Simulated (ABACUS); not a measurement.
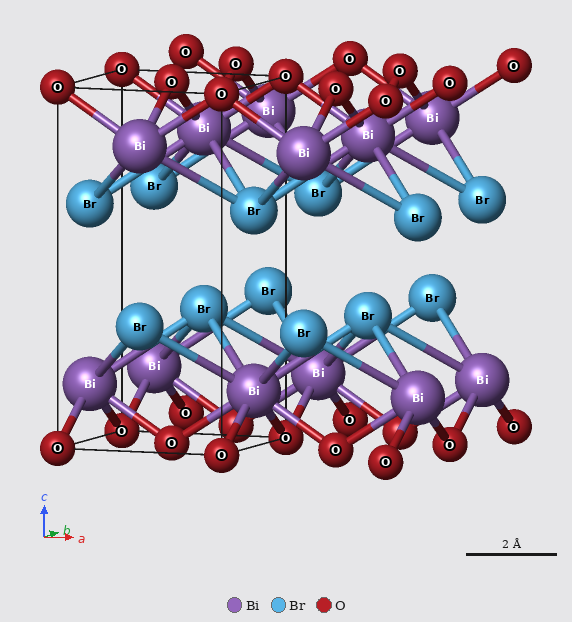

Fig. 1: The structure as given in the input (ball-and-stick view of the cell of the calculation, repeated 2 × 2 × 1, seen slightly off an axis). An atom can appear more than once, as a periodic image.

## BiBrO: band-structure run (part 1 of 2)

- system: BiBrO (6 atoms in the cell)
- method: Kohn-Sham DFT of a periodic cell, r2SCAN, SG15 ONCV 1.2 PBE, no spin polarisation (ABACUS 3.10.1)

The structure derives from an entry of the Crystallography Open Database.

## The program's output
```
ABACUS v3.10.1

               Atomic-orbital Based Ab-initio Computation at UStc

 ------------------------------------------------------------------------------------

 READING GENERAL INFORMATION
                           global_out_dir = OUT.BiBrO/
                           global_in_card = INPUT
                               pseudo_dir = ./
                              orbital_dir =
                                    DSIZE = 4
                                    GSIZE = 1

 READING UNITCELL INFORMATION
                                    ntype = 3
                  lattice constant (Bohr) = 1.88973
              lattice constant (Angstrom) = 1

 READING ATOM TYPE 1
                               atom label = Bi
                      L=0, number of zeta = 1
                      L=1, number of zeta = 1
                      L=2, number of zeta = 1
             number of atom for this type = 2

 READING ATOM TYPE 2
                               atom label = Br
                      L=0, number of zeta = 1
                      L=1, number of zeta = 1
                      L=2, number of zeta = 1
             number of atom for this type = 2

 READING ATOM TYPE 3
                               atom label = O
                      L=0, number of zeta = 1
                      L=1, number of zeta = 1
                      L=2, number of zeta = 1
             number of atom for this type = 2

                        TOTAL ATOM NUMBER = 6
DIRECT COORDINATES
    atom                   x                   y                   z     mag                  vx                  vy                  vz
taud_Bi1            0.5000000000        0.0000000000        0.8460000000  0.0000        0.0000000000        0.0000000000        0.0000000000
taud_Bi2            0.0000000000        0.5000000000        0.1540000000  0.0000        0.0000000000        0.0000000000        0.0000000000
taud_Br1            0.5000000000        0.0000000000        0.3470000000  0.0000        0.0000000000        0.0000000000        0.0000000000
taud_Br2            0.0000000000        0.5000000000        0.6530000000  0.0000        0.0000000000        0.0000000000        0.0000000000
taud_O1            0.5000000000        0.5000000000        0.0000000000  0.0000        0.0000000000        0.0000000000        0.0000000000
taud_O2            0.0000000000        0.0000000000        0.0000000000  0.0000        0.0000000000        0.0000000000        0.0000000000

                          Volume (Bohr^3) = 835.857
                             Volume (A^3) = 123.861

 Lattice vectors: (Cartesian coordinate: in unit of a_0)
               +3.916                  +0                  +0
                   +0              +3.916                  +0
                   +0                  +0              +8.077
 Reciprocal vectors: (Cartesian coordinate: in unit of 2 pi/a_0)
            +0.255363                  -0                  +0
                   -0           +0.255363                  -0
                   +0                  -0           +0.123808
 The esolver type has been set to : ksdft_pw

                PAO radial cut off (Bohr) = 7

 Read in pseudopotential file is Bi_ONCV_PBE-1.2.upf
                     pseudopotential type = NC
          exchange-correlation functional = PBE
                 nonlocal core correction = 0
                        valence electrons = 15
                                     lmax = 3
                           number of zeta = 0
                     number of projectors = 8
                           L of projector = 0
                           L of projector = 0
                           L of projector = 1
                           L of projector = 1
                           L of projector = 2
                           L of projector = 2
                           L of projector = 3
                           L of projector = 3
 XC functional updated to : MGGA_X_R2SCAN+MGGA_C_R2SCAN
          exchange-correlation functional = MGGA_X_R2SCAN+MGGA_C_R2SCAN
                PAO radial cut off (Bohr) = 7

 Read in pseudopotential file is Br_ONCV_PBE-1.2.upf
                     pseudopotential type = NC
          exchange-correlation functional = PBE
                 nonlocal core correction = 0
                        valence electrons = 7
                                     lmax = 2
                           number of zeta = 0
                     number of projectors = 6
                           L of projector = 0
                           L of projector = 0
                           L of projector = 1
                           L of projector = 1
                           L of projector = 2
                           L of projector = 2
 XC functional updated to : MGGA_X_R2SCAN+MGGA_C_R2SCAN
          exchange-correlation functional = MGGA_X_R2SCAN+MGGA_C_R2SCAN
                PAO radial cut off (Bohr) = 7

 Read in pseudopotential file is O_ONCV_PBE-1.2.upf
                     pseudopotential type = NC
          exchange-correlation functional = PBE
                 nonlocal core correction = 0
                        valence electrons = 6
                                     lmax = 1
                           number of zeta = 0
                     number of projectors = 4
                           L of projector = 0
                           L of projector = 0
                           L of projector = 1
                           L of projector = 1
 XC functional updated to : MGGA_X_R2SCAN+MGGA_C_R2SCAN
          exchange-correlation functional = MGGA_X_R2SCAN+MGGA_C_R2SCAN
     initial pseudo atomic orbital number = 0

 SETUP THE ELECTRONS NUMBER
            electron number of element Bi = 15
      total electron number of element Bi = 30
            electron number of element Br = 7
      total electron number of element Br = 14
             electron number of element O = 6
       total electron number of element O = 12
            AUTOSET number of electrons:  = 56
                           occupied bands = 28
                                   NBANDS = 40
                                   NLOCAL = 54

%%%%%%%%%%%%%%%%%%%%%%%%%%%%%%%%%%%%%%%%%%%%%%%%%%%%%%%%%%%%%%%%%%%%%%%%%%%%%%%%%%%%%%%%%%%%%%%%%%%%%%%%%%
 Warning: the number of valence electrons in pseudopotential > 5 for Bi: [Xe] 4f14 5d10 6s2 6p3
 Pseudopotentials with additional electrons can yield (more) accurate outcomes, but may be less efficient.
 If you're confident that your chosen pseudopotential is appropriate, you can safely ignore this warning.
%%%%%%%%%%%%%%%%%%%%%%%%%%%%%%%%%%%%%%%%%%%%%%%%%%%%%%%%%%%%%%%%%%%%%%%%%%%%%%%%%%%%%%%%%%%%%%%%%%%%%%%%%%

 SETUP THE PLANE WAVE BASIS
 energy cutoff for charge/potential (unit:Ry) = 388
            fft grid for charge/potential = [ 48, 48, 96 ]
                        fft grid division = [ 1, 1, 1 ]
        big fft grid for charge/potential = [ 48, 48, 96 ]
                                     nbxx = 221184
                                     nrxx = 221184

 SETUP PLANE WAVES FOR CHARGE/POTENTIAL
                    number of plane waves = 107859
                         number of sticks = 1693

 PARALLEL PW FOR CHARGE/POTENTIAL
     PROC   COLUMNS(POT)             PW
        1           1693         107859
 --------------- sum -------------------
        1           1693         107859
                            number of |g| = 6348
                                  max |g| = 35.0896
                                  min |g| = 0

----------- Double Check Mixing Parameters Begin ------------
mixing_type: broyden
mixing_beta: 0.7
mixing_gg0: 1
mixing_gg0_min: 0.1
mixing_ndim: 8
----------- Double Check Mixing Parameters End ------------

 LATTICE VECTORS: (CARTESIAN COORDINATE: IN UNIT OF A0)
               +3.916                  +0                  +0
                   +0              +3.916                  +0
                   +0                  +0              +8.077
                       right hand lattice = 1
                                   NORM_A = 3.916
                                   NORM_B = 3.916
                                   NORM_C = 8.077
                           ALPHA (DEGREE) = 90
                           BETA  (DEGREE) = 90
                           GAMMA (DEGREE) = 90

 The lattice vectors have been changed (STRU_SIMPLE.cif)

(for optimal symmetric configuration:)
                             BRAVAIS TYPE = 5
                     BRAVAIS LATTICE NAME = 05. Tetrogonal P (simple)
                                    ibrav = 5
                                    IBRAV = 5
                                  BRAVAIS = SIMPLE TETROGONAL CELL
                       LATTICE CONSTANT A = 3.916
                                C/A RATIO = 2.06256
Original cell was already a primitive cell.
                        ROTATION MATRICES = 16
              PURE POINT GROUP OPERATIONS = 8
                   SPACE GROUP OPERATIONS = 16
                                       C2 = 3
                                       C3 = 0
                                       C4 = 0
                                       C6 = 0
                                       S1 = 2
                                       S3 = 0
                                       S4 = 2
                                       S6 = 0
                              POINT GROUP = D_2d
               POINT GROUP IN SPACE GROUP = D_4h

 SETUP K-POINTS
                                    nspin = 1
                   Input type of k points = Monkhorst-Pack(Gamma)
                                   nkstot = 48
                       right hand lattice = 1
(for reciprocal lattice: )
                             BRAVAIS TYPE = 5
                     BRAVAIS LATTICE NAME = 05. Tetrogonal P (simple)
                                    ibrav = 5
                       right hand lattice = 1
(for k-lattice: )
                             BRAVAIS TYPE = 5
                     BRAVAIS LATTICE NAME = 05. Tetrogonal P (simple)
                                    ibrav = 5
                       right hand lattice = 1
                        ROTATION MATRICES = 16
                               nkstot_ibz = 12
K-POINTS REDUCTION ACCORDING TO SYMMETRY
     IBZ    DIRECT_X    DIRECT_Y    DIRECT_Z  WEIGHT  ibz2bz
       1  0.00000000  0.00000000  0.00000000  0.0208       0
       2  0.25000000  0.00000000  0.00000000  0.0833       1
       3  0.50000000  0.00000000  0.00000000  0.0417       2
       4  0.25000000  0.25000000  0.00000000  0.0833       5
       5  0.50000000  0.25000000  0.00000000  0.0833       6
       6  0.50000000  0.50000000  0.00000000  0.0208      10
       7  0.00000000  0.00000000  0.33333333  0.0417      16
       8  0.25000000  0.00000000  0.33333333  0.1667      17
       9  0.50000000  0.00000000  0.33333333  0.0833      18
      10  0.25000000  0.25000000  0.33333333  0.1667      21
      11  0.50000000  0.25000000  0.33333333  0.1667      22
      12  0.50000000  0.50000000  0.33333333  0.0417      26

                               nkstot now = 12
[... K-POINTS DIRECT COORDINATES: 12 rows ...]

           k-point number in this process = 3
       minimum distributed K point number = 3
[... stars of the k points ...]

[... K-POINTS CARTESIAN COORDINATES: 3 rows ...]

[... K-POINTS DIRECT COORDINATES: 3 rows ...]

 SETUP PLANE WAVES FOR WAVE FUNCTIONS
     energy cutoff for wavefunc (unit:Ry) = 97
              fft grid for wave functions = [ 48, 48, 96 ]
                    number of plane waves = 15305
                         number of sticks = 465

 PARALLEL PW FOR WAVE FUNCTIONS
     PROC   COLUMNS(POT)             PW
        1            465          15305
 --------------- sum -------------------
        1            465          15305

 SETUP NONLOCAL PSEUDOPOTENTIALS IN PLANE WAVE BASIS
 Bi non-local projectors:
 projector 1 L=0
 projector 2 L=0
 projector 3 L=1
 projector 4 L=1
 projector 5 L=2
 projector 6 L=2
 projector 7 L=3
 projector 8 L=3
 Br non-local projectors:
 projector 1 L=0
 projector 2 L=0
 projector 3 L=1
 projector 4 L=1
 projector 5 L=2
 projector 6 L=2
 O non-local projectors:
 projector 1 L=0
 projector 2 L=0
 projector 3 L=1
 projector 4 L=1
      TOTAL NUMBER OF NONLOCAL PROJECTORS = 116

 Init Non-Local PseudoPotential table :
 Init Non-Local-Pseudopotential done.

                                     npwx = 13531

 -------------------------------------------
 SELF-CONSISTENT
 -------------------------------------------
                                 init_chg = atomic

 PW ALGORITHM --------------- ION=   1  ELEC=   1--------------------------------

 Density error is 1.09166402218
                          Error Threshold = 0.01
----------------------------------------------------------
     Energy           Rydberg                 eV
----------------------------------------------------------
 E_KohnSham     -388.0157053128      -5279.2245057429
 E_Harris       -383.7203855033      -5220.7836816011
 E_Fermi        0.5929455524         8.0674381161
----------------------------------------------------------

 PW ALGORITHM --------------- ION=   1  ELEC=   2--------------------------------

 Density error is 1.4954507138
                          Error Threshold = 0.00194940003961
----------------------------------------------------------
     Energy           Rydberg                 eV
----------------------------------------------------------
 E_KohnSham     -388.2051097050      -5281.8014847035
 E_Harris       -399.5677860587      -5436.3986276438
 E_Fermi        0.7162050955         9.7444702354
----------------------------------------------------------

 PW ALGORITHM --------------- ION=   1  ELEC=   3--------------------------------

 Density error is 0.0834501600952
                          Error Threshold = 0.00194940003961
----------------------------------------------------------
     Energy           Rydberg                 eV
----------------------------------------------------------
 E_KohnSham     -388.5397274186      -5286.3541922598
 E_Harris       -384.9678214837      -5237.7559188256
 E_Fermi        0.6364116712         8.6588250019
----------------------------------------------------------

 PW ALGORITHM --------------- ION=   1  ELEC=   4--------------------------------

 Density error is 0.0041169667063
                          Error Threshold = 0.000149018143027
----------------------------------------------------------
     Energy           Rydberg                 eV
----------------------------------------------------------
 E_KohnSham     -388.5551252915      -5286.5636910680
 E_Harris       -388.2849707590      -5282.8880500857
 E_Fermi        0.6425242137         8.7419904096
----------------------------------------------------------

 PW ALGORITHM --------------- ION=   1  ELEC=   5--------------------------------

 Density error is 0.00133254720086
                          Error Threshold = 7.35172626126e-06
----------------------------------------------------------
     Energy           Rydberg                 eV
----------------------------------------------------------
 E_KohnSham     -388.5567033698      -5286.5851619250
 E_Harris       -388.9987113821      -5292.5989894535
 E_Fermi        0.6407597908         8.7179842044
----------------------------------------------------------

 PW ALGORITHM --------------- ION=   1  ELEC=   6--------------------------------

 Density error is 4.69609527981e-05
                          Error Threshold = 2.37954857296e-06
----------------------------------------------------------
     Energy           Rydberg                 eV
----------------------------------------------------------
 E_KohnSham     -388.5568620714      -5286.5873211708
 E_Harris       -388.6452835323      -5287.7903568653
 E_Fermi        0.6402904058         8.7115978931
```
